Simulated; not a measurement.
# Magnetic order in a calculation of LiVO₂

LiVO₂ (space group P4/mmm, No. 123). Collinear spins, LDA. Red arrows stand for moments up, blue ones for moments down; the arrows' direction in space is only a way to draw them. Other atoms are drawn small. Thin lines mark a cell that repeats in the calculation.

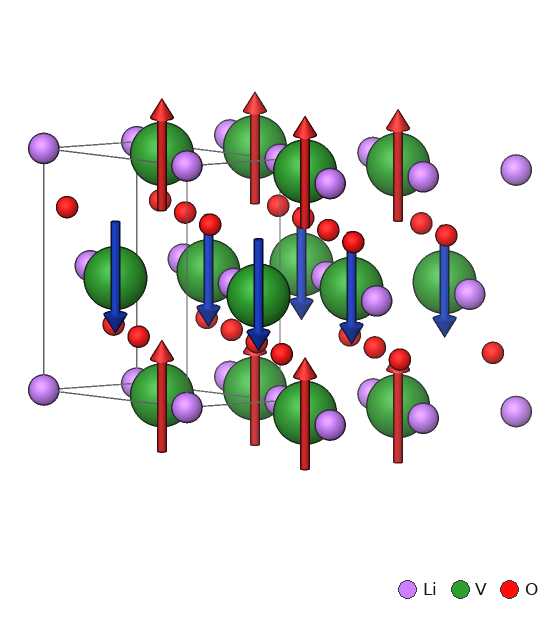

The V atoms carry 0.90 μB each, as the program attributes them to the atoms. Counted once each, as many moments point up as down, so the order is antiferromagnetic; the picture shows some atoms more than once. Seen from any one V atom, of the 4 V at 3.03 Å, 2 are parallel and 2 antiparallel; both V at 3.92 Å are antiparallel; all four V at 4.28 Å are antiparallel. Without a Hubbard U, LDA tends to make the moments of such a compound too small and may leave it a metal where the real one insulates. Whether this order is the lowest in energy takes runs of other orders to tell.

Cost of the run (SCF, LDA, spin-polarised, LiVO2, 8 atoms, k-mesh 10×8×8, cutoff 420 eV): 3.5 min of wall time on 2 threads of Arm Neoverse V1, shared host.
